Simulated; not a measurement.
BH₃O: single-point calculation

- system: BH₃O
- method: RKS PBE-QIDH (frozen core)/def2-TZVPP

The geometry comes from this level: PBE0-D4/def2-TZVP.

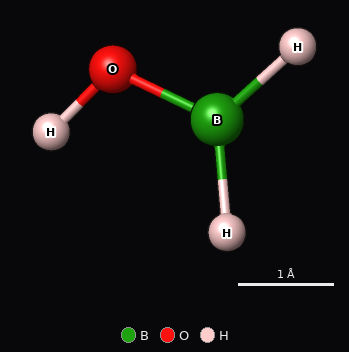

**Figure 1.** The structure as given in the input (ball-and-stick view, seen at an oblique angle).

**The input**
```yaml
crystal:
  periodic: [false, false, false]
  atoms:
    - {symbol: B, position_ang: [-0.028416, -0.803623, -0.802183]}
    - {symbol: O, position_ang: [-0.166628, 0.102468, -1.790366]}
    - {symbol: H, position_ang: [1.078696, -0.984952, -0.387490]}
    - {symbol: H, position_ang: [-0.984633, -1.390937, -0.371838]}
    - {symbol: H, position_ang: [-1.073586, 0.211083, -2.087767]}
basis:
  gaussian: {orbitals: def2-TZVPP}
hamiltonian: {xc: {name: PBE-QIDH}}
```

Hardware: 4 threads of Intel Xeon @ 2.50GHz, 180 GiB of memory available, shared host.

Launch command:
```bash
dft run in.yaml --threads 4 --pin off --events-out ev --progress --plain --max-ram 9574MiB
```

**Output**
```
Functional definition: PBE-QIDH
  name "PBE-QIDH"
  cite "Brémond, Sancho-García, Pérez-Jiménez & Adamo, J. Chem. Phys. 141, 031101 (2014) doi:10.1063/1.4890314"
  cite "Perdew, Burke & Ernzerhof, Phys. Rev. Lett. 77, 3865 (1996) doi:10.1103/PhysRevLett.77.3865"
  parameter a = 3^(-1/3)
  parameter c = 1/3
  exchange = (1 - a)*pbe_x + a*exact_x
  correlation = (1 - c)*pbe_c + c*(mp2_os + mp2_ss)
626 factors; integrals over basis functions are off by at most 1.1e-3 eV
mean field evaluation 1: about -2764.8329 eV, gradient 3.6e1 eV
mean field evaluation 2: about -2764.8327 eV, gradient 3.6e1 eV
mean field evaluation 4: about -2766.9839 eV, gradient 2.1e0 eV
mean field evaluation 8: about -2766.9954 eV, gradient 1.0e-2 eV
mean field evaluation 16: about -2766.9954 eV, gradient 3.8e-6 eV
mean field -2766.99542625 eV, -101.6852063778 hartree, gradient 3.8e-6 eV, S^2 0.000000; 0 other end points of the search recorded, 0 dependent functions left out
2 core orbitals not correlated: weight in the atoms' cores, before any rotation towards them, 1.000 or more for the frozen orbitals, at most 0.000 for the correlated occupied ones
reference -2766.99543616 eV, -101.6852067422 hartree; 6, 6 occupied and 96, 96 virtual orbitals, 626 factors
second order -10.66229551 eV of doubles, -0.00000000 eV of singles
Total energy: -2770.54953467 eV, -101.8158174531 hartree
```

**Results in brief**

- outcome: converged
- total energy: −2770.5495 eV
- mean-field energy: −2766.9954 eV
- SCF solution under orbital rotations: stable
- wall time: 1.6 s (CPU time 3.9 s)
- peak memory: 0.4 GiB
